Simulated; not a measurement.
# Ti5Si3: one candidate structure, part 2 of 2

Aim: relax Ti5Si3 from this start, structure reported for this formula (P6_3/mcm, No. 193), and see where it ends.

DFT PBE, scalar-relativistic, plane waves, PAW.

### 4 The relaxation

input.yaml reads:

```yaml
crystal:
  lattice:
    - [7.4698270254, 0.0, 0.0]
    - [-3.7349135127, 6.4690599659, 0.0]
    - [0.0, 0.0, 5.1280801035]
  atoms:
    - { symbol: Ti, position: [0.3333333333, 0.6666666667, 0.0] }
    - { symbol: Ti, position: [0.6666666667, 0.3333333333, 0.5] }
    - { symbol: Ti, position: [0.6666666667, 0.3333333333, 0.0] }
    - { symbol: Ti, position: [0.3333333333, 0.6666666667, 0.5] }
    - { symbol: Ti, position: [0.2498098093, 0.0, 0.25] }
    - { symbol: Ti, position: [0.2498098093, 0.2498098093, 0.75] }
    - { symbol: Ti, position: [0.0, 0.2498098093, 0.25] }
    - { symbol: Ti, position: [0.7501901907, 0.0, 0.75] }
    - { symbol: Ti, position: [0.7501901907, 0.7501901907, 0.25] }
    - { symbol: Ti, position: [0.0, 0.7501901907, 0.75] }
    - { symbol: Si, position: [0.6083394047, 0.0, 0.25] }
    - { symbol: Si, position: [0.6083394047, 0.6083394047, 0.75] }
    - { symbol: Si, position: [0.0, 0.6083394047, 0.25] }
    - { symbol: Si, position: [0.3916605953, 0.0, 0.75] }
    - { symbol: Si, position: [0.3916605953, 0.3916605953, 0.25] }
    - { symbol: Si, position: [0.0, 0.3916605953, 0.75] }
basis:
  ecutwfc: 420
kpoints:
  mp_grid: { grid: [6, 6, 8] }
hamiltonian:
  xc: pbe
scf:
  occupations: { method: gaussian, width: 0.1 }
output:
  forces: true
  stress: true
  eigenvalues: true
  write_density: true
  write_potential: true
  elf: true
  volumetric_format: npy
relax:
  adjacent_minimum: "off"
  f_tol: 0.01
  max_steps: 80
  cell: { stress_tol: 0.05 }
```

Started as:

```bash
dft run input.yaml --threads 1 --pin off --max-ram 2560MiB --backend cpu --events-out ev --progress --plain --runs-dir out
```

Output:

```text
Warning: RAYON_NUM_THREADS=1 ignored (pool sized by the plan → 1); use --threads N
Engine: dft, aarch64-unknown-linux-gnu
Pseudopotentials: kind: paw
Pseudopotential: Ti, paw, valence charge 12, recommended cutoff 420 eV (normal), Ti.paw
Pseudopotential: Si, paw, valence charge 4, recommended cutoff 420 eV (normal), Si.paw
Functional definition: PBE
  parameter kappa = 0.804
  parameter beta = 0.06672455060314922
  exchange = pbe_x(kappa = kappa, mu = beta*pi^2/3)
  correlation = pbe_c(beta = beta)
Crystal: 16 atoms, lattice volume = 247.803 Å³
Basis set: ecut = 420 eV, 4841 PW (Γ), exchange–correlation on 100×100×72 points (8 copies of the dense FFT grid, shifted against one another)
Bands: 88, of which v1, the nominal top of the filled ones, is band 72 counted from 1 (71 counted from 0)
Symmetry: 24 space group operations
Space group: P63/mcm (ITA 193), of the structure as read, at distance tolerance 6.3e-5 Å
k-points: 35 of 288
Non-local potential: Ti, projectors of the file, l = 0: 3, l = 1: 2, l = 2: 3, l = 3: 1
Non-local potential: Si, projectors of the file, l = 0: 2, l = 1: 2, l = 2: 2
PAW form: soft (Blöchl's): semilocal exchange-correlation on the pseudo side does not see the compensation charge
PAW one-centre angular grid: Ti, 590 points (default); XC on 64 Gauss nodes
PAW one-centre angular grid: Si, 110 points (default); XC on 64 Gauss nodes
Initial density: superposition of atomic densities (neutral atoms: chi_scale 0, normalization atom), corrected by the library's trained network
Initial wavefunctions: pseudopotential atomic-orbital guess
Functional: x = pbe(κ = 0.804, μ = 0.2195149727645171), c = pbe(β = 0.06672455060314922)
SCF iter   1: F=—  HF=-28823.949709 eV  |F-HF|=—  |Δ(HF+E_count)|=         —  Δρ=4.79e-3  dr2=1.03e-1  ethr=1.77e-3  ⟨swp⟩=5.5  Hψ=12087  notcnv=0
preconditioner: auto → Kerker (q_TF=auto, 2.492 Å⁻¹)  [metal: Δε(μ)=0.002 eV  Ē_g=4.281 eV  σ=0.100 eV  W_gap=0.01  n_scr=58 (ndim 8)  ℏωp=18.9 eV  f_vac=0.000  D(μ)=7.42/eV (n_scr^D=56)]
SCF iter   2: F=—  HF=-28823.944124 eV  |F-HF|=—  |Δ(HF+E_count)|=   5.58e-3  Δρ=2.28e-3  dr2=2.24e-2  ethr=7.18e-5  ⟨swp⟩=1.5  Hψ=3603  notcnv=0
SCF iter   3: F=—  HF=-28823.943856 eV  |F-HF|=—  |Δ(HF+E_count)|=   2.68e-4  Δρ=5.82e-4  dr2=7.55e-4  ethr=1.56e-5  ⟨swp⟩=2.0  Hψ=3361  notcnv=0
SCF iter   4: F=—  HF=-28823.943787 eV  |F-HF|=—  |Δ(HF+E_count)|=   6.89e-5  Δρ=2.10e-4  dr2=7.48e-5  ethr=5.25e-7  ⟨swp⟩=3.0  Hψ=5974  notcnv=0
SCF iter   5: F=—  HF=-28823.943614 eV  |F-HF|=—  |Δ(HF+E_count)|=   1.73e-4  Δρ=6.17e-5  dr2=1.08e-5  ethr=5.19e-8  ⟨swp⟩=2.0  Hψ=3130  notcnv=0
SCF iter   6: F=—  HF=-28823.943615 eV  |F-HF|=—  |Δ(HF+E_count)|=   4.36e-7  Δρ=1.63e-5  dr2=1.34e-6  ethr=7.50e-9  ⟨swp⟩=2.0  Hψ=2951  notcnv=0
SCF iter   7: F=-28823.943615 eV  HF=-28823.943615 eV  |F-HF|=7.58e-9  |Δ(HF+E_count)|=   1.06e-7  Δρ=2.76e-6  dr2=1.89e-8  ethr=6.94e-11  ⟨swp⟩=12.2  Hψ=20158  notcnv=0
SCF 1 converged in 7 iterations: F = -28823.943615 eV  dr2 = 1.89e-8
relax step   1: F+E_penalty+E_count = -28823.94361464 eV  Δ(F+E_penalty+E_count) = +0.000e0 eV  max|allowed force component| = 3.862e-2 eV/Å  Δτ_max = 0.0000 Å  P = +0.023 GPa  Ω = 247.803 Å³  (7 SCF iters, dr2 threshold 1.00e-7 eV, accepted)
[... 12 lines left out ...]
relax step   2: F+E_penalty+E_count = -28823.94382861 eV  Δ(F+E_penalty+E_count) = -2.140e-4 eV  max|allowed force component| = 3.230e-2 eV/Å  Δτ_max = 0.0079 Å  P = -0.013 GPa  Ω = 248.027 Å³  energy of the carried Pulay correction = -3.173e-5 eV  (6 SCF iters, dr2 threshold 9.32e-8 eV, accepted)
[... 10 lines left out ...]
relax step   3: F+E_penalty+E_count = -28823.94421189 eV  Δ(F+E_penalty+E_count) = -3.833e-4 eV  max|allowed force component| = 4.266e-3 eV/Å  Δτ_max = 0.0037 Å  P = +0.000 GPa  Ω = 247.928 Å³  energy of the carried Pulay correction = -1.776e-5 eV  (6 SCF iters, dr2 threshold 6.52e-8 eV, accepted)
[... 17 lines left out ...]
relax step   4: F+E_penalty+E_count = -28823.94422839 eV  Δ(F+E_penalty+E_count) = -1.650e-5 eV  max|allowed force component| = 4.259e-3 eV/Å  Δτ_max = 0.0000 Å  P = +0.000 GPa  Ω = 247.928 Å³  stress off target by 1.16e-3 GPa  SCF on the basis re-selected at this cell (its energy is not comparable with the rows above)  (8 SCF iters)
basis re-selected at this cell: Δ(F+E_penalty+E_count) = -1.650e-5 eV, ΔP = -0.000 GPa vs the last step (what re-selecting the basis moved, of the pressure what is left beyond the Pulay correction that the steps carried, after the strain that the cell walked since its last selection, with what the two solves' SCF thresholds leave and, on support functions, any second-order correction that the steps lacked; it is no measure of the basis error at this ecutwfc). This SCF's stress stands 1.16e-3 GPa from its target on what of the cell is left free (relax.cell.stress_tol is 5.00e-2 GPa) and its largest allowed force component is 4.26e-3 eV/Å (relax.f_tol is 1.00e-2 eV/Å): within both
SCF converged after 8 iterations
Free energy (F): -28823.944228 eV
Harris-Foulkes:  -28823.944228 eV  (|F-HF|=1.46e-11)
Internal energy: -28823.904204 eV  (E = F + TS)
E sigma→0 (E₀):  -28823.924216 eV
Entropy (-TS):   -0.040024 eV (-2.502 meV/atom)
Fermi energy:    12.786162 eV
--- Per-component energies (eV) ---
  E_band       = -1467.353947
  E_kinetic    = 2982.734367
  E_local      = -9125.234731  (includes V_loc(G=0)·N_el)
  E_nonlocal   = 232.147753
  E_hartree    = 3841.552127
  E_xc         = -1319.138226
  E_vxc        = -1517.989971  (∫ρ·V_xc dr)
  E_paw        = -13552.099331  (= ΣΔE_a)
  E_vpaw       = -1722.116878  (= ΣTr[D̂ρ^β])
  E_aug_tail   = 0.001257  (compensation charges beyond the density's cutoff)
  E_ewald      = -11883.867420
  E_smearing   = -0.040024  (= −TS)
  E_closure    = -0.000000  (closes the sum)
  Σ components = -28823.944228   (vs F -28823.944228, Δ=0.00e0)
--- Forces (eV/Å), atoms counted from 1 ---
  atom   1  Ti    -0.00000000     0.00000000    -0.00000000
  atom   2  Ti     0.00000000    -0.00000000     0.00000000
  atom   3  Ti    -0.00000000    -0.00000000     0.00000000
  atom   4  Ti    -0.00000000     0.00000000    -0.00000000
  atom   5  Ti    -0.00062240    -0.00000000     0.00000000
  atom   6  Ti    -0.00031120    -0.00053901    -0.00000000
  atom   7  Ti     0.00031120    -0.00053901    -0.00000000
  atom   8  Ti     0.00062240     0.00000000     0.00000000
  atom   9  Ti     0.00031120     0.00053901     0.00000000
  atom  10  Ti    -0.00031120     0.00053901     0.00000000
  atom  11  Si    -0.00425925    -0.00000000     0.00000000
  atom  12  Si    -0.00212963    -0.00368862    -0.00000000
  atom  13  Si     0.00212963    -0.00368862    -0.00000000
  atom  14  Si     0.00425925     0.00000000     0.00000000
  atom  15  Si     0.00212963     0.00368862     0.00000000
  atom  16  Si    -0.00212963     0.00368862     0.00000000
  max |Σ_I F_I| component: 1.52e-17 eV/Å
--- Stress (GPa, compression-positive) ---
       -0.000167       0.000000       0.000000
        0.000000      -0.000167      -0.000000
        0.000000      -0.000000       0.001158
  P = ⅓ Tr σ = 0.0003 GPa (0.003 kbar)
--- Band table (eV; the first three rows and the last of 35) ---
  k-point 0: bands = ["-44.0741", "-44.0580", "-44.0580", "-44.0451", "-44.0442", "-44.0442", "-43.5453", "-43.5449", "-43.3817", "-43.3814", "-20.4475", "-20.4310", "-20.4127", "-20.3928", "-20.3928", "-20.3565", "-20.3565", "-20.3533", "-20.3533", "-20.3118", "-20.3021", "-20.3021", "-20.2743", "-20.2743", "-20.2579", "-20.2547", "-20.2458", "-20.2422", "-20.2422", "-20.1382", "-19.8551", "-19.8551", "-19.8540", "-19.8540", "-19.7322", "-19.7322", "-19.7294", "-19.7294", "-19.2169", "-19.2168", "2.5603", "4.4084", "4.4084", "5.6646", "5.6646", "6.2172", "7.6797", "8.3102", "9.1046", "9.1325", "9.1325", "9.5858", "9.5858", "9.5994", "9.5994", "10.3549", "10.3549", "11.2387", "11.2387", "11.2955", "11.2955", "11.3748", "11.4179", "11.5008", "11.5783", "11.5783", "11.7088", "11.8015", "11.8662", "12.1940", "12.1940", "12.3327", "13.0138", "13.0138", "13.2816", "13.2816", "13.3417", "13.4511", "13.7432", "13.7432", "14.0111", "14.5076", "14.5076", "14.5962", "14.5962", "14.9229", "14.9229", "15.0068"]
[... 3 lines left out ...]
--- Relaxed structure (3 steps of the walk, 3 accepted, 1 SCFs on fresh bases) ---
  F+E_penalty+E_count = -28823.94422839 eV   max|allowed force component| = 4.259e-3 eV/Å   (the final SCF, on the basis selected at the relaxed cell)
  cell:  # Å, volume = 247.9285 Å³
    - [7.470047775325473, -3.0538961180373014e-34, 4.7717126844332835e-36]
    - [-3.7350238876627366, 6.469251140915291, -2.7180402767894613e-35]
    - [3.275808769520673e-36, -1.965485261712404e-35, 5.130374134301625]
  atoms:
    - { symbol: Ti, position: [0.33333333333333337, 0.6666666666666669, 2.9341054326074024e-36] }
    - { symbol: Ti, position: [0.6666666666666667, 0.3333333333333333, 0.5] }
    - { symbol: Ti, position: [0.6666666666666667, 0.3333333333333333, 2.9341054326074027e-36] }
    - { symbol: Ti, position: [0.33333333333333337, 0.6666666666666669, 0.5] }
    - { symbol: Ti, position: [0.2503679286178287, -3.371602444067164e-20, 0.25] }
    - { symbol: Ti, position: [0.2503679286178287, 0.2503679286178287, 0.75] }
    - { symbol: Ti, position: [2.7014304066839164e-37, 0.2503679286178287, 0.25] }
    - { symbol: Ti, position: [0.7496320713821714, -3.371602444067167e-20, 0.75] }
    - { symbol: Ti, position: [0.7496320713821714, 0.7496320713821715, 0.25] }
    - { symbol: Ti, position: [5.551115123125783e-17, 0.7496320713821715, 0.75] }
    - { symbol: Si, position: [0.6081881144351229, -3.371602444067171e-20, 0.25] }
    - { symbol: Si, position: [0.6081881144351229, 0.6081881144351228, 0.75] }
    - { symbol: Si, position: [-5.551115123125783e-17, 0.6081881144351228, 0.25] }
    - { symbol: Si, position: [0.3918118855648773, -3.3716024440671704e-20, 0.75] }
    - { symbol: Si, position: [0.39181188556487734, 0.39181188556487734, 0.25] }
    - { symbol: Si, position: [2.7755575615628914e-17, 0.39181188556487734, 0.75] }
```

It took 5.8 min on 1 thread of Arm Neoverse V1, shared host; peak memory 0.85 GiB.

Step by step:

| step | energy from step 1 (eV/cell) | largest force component (eV/Å) | pressure (GPa) | volume (Å³) |
| --- | --- | --- | --- | --- |
| 1 | 0.0000 | 0.0386 | 0.02 | 247.80 |
| 2 | -0.0002 | 0.0323 | -0.01 | 248.03 |
| 3 | -0.0006 | 0.0043 | 0.00 | 247.93 |
| 4 | -0.0006 | 0.0043 | 0.00 | 247.93 |

Step 1 is the start. Step 4 repeats the geometry before it on a plane-wave basis chosen anew for that cell, so its energy need not be comparable with the rows above.

|  | before | after | change |
| --- | --- | --- | --- |
| a (Å) | 7.470 | 7.470 | 0.0 % |
| b (Å) | 7.470 | 7.470 | 0.0 % |
| c (Å) | 5.128 | 5.130 | 0.0 % |
| volume (Å³/atom) | 15.49 | 15.50 | +0.1 % |
| shortest distance (Å) | 2.564 | 2.565 | 0.0 % |
| space group (0.01 Å) | P6_3/mcm | P6_3/mcm | same |

Forces and stress were held to the start's 24 operations: a distortion of lower symmetry was not tested.

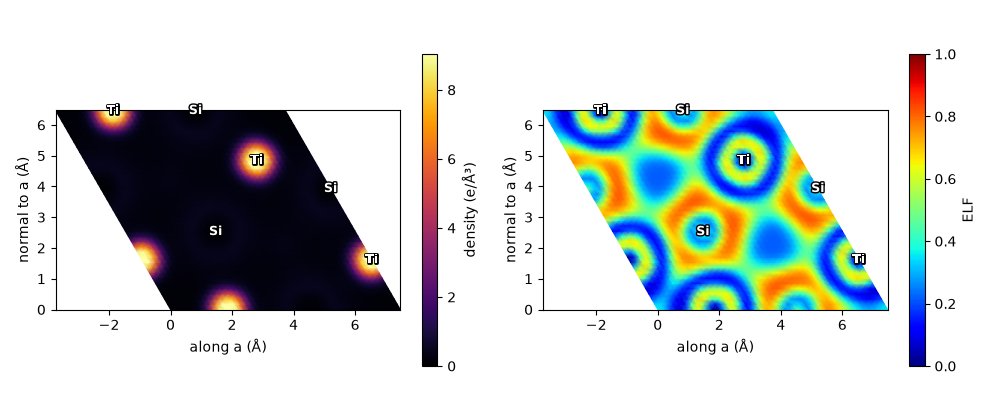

Density (left) and ELF (right) in a lattice plane of the grid's cell (edges 7.47 and 7.47 Å, at 0.250 of the third edge), which holds Ti and Si. Only atoms in the plane are labelled; the density scale stops at 9.04 e/Å³. Both are smooth fields of the valence electrons: close to the nuclei they are not physical.

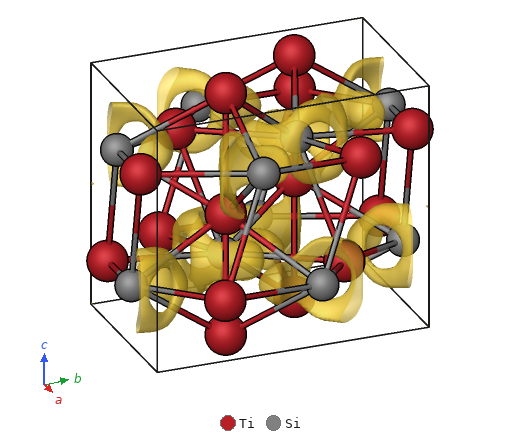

Surface of ELF = 0.75, drawn in one cell.

Maxima of ELF outside the ion cores: 0.81 beside Si, off the lines to its neighbours, 1.1 Å from Si; 0.81 on the Si–Ti line, 1.0 Å from Si; 0.75 between the atoms, 2.3 Å from Ti.

### 5 Results

The summary covers parts 1 to 2. Changes of volume or cell count from the first structure of part 1.

Formation energies count from the elements, computed with the same settings in runs not shown here.

```
                          quantity                                                                       value
                              cell  a = 7.470 Å, b = 7.470 Å, c = 5.130 Å, α = 90.00°, β = 90.00°, γ = 120.00°
                       space group                                                          P6_3/mcm (No. 193)
                            volume                                                               15.50 Å³/atom
                   gap on the mesh                                                                none (metal)
formation energy from the elements                                                              -0.775 eV/atom
```

What this shows: The space group stayed P6_3/mcm, and from the first guess the volume went from 15.57 to 15.50 Å³/atom. With -0.77 eV/atom it lies under the elements, which doesn't yet make it stable against other compounds of them.
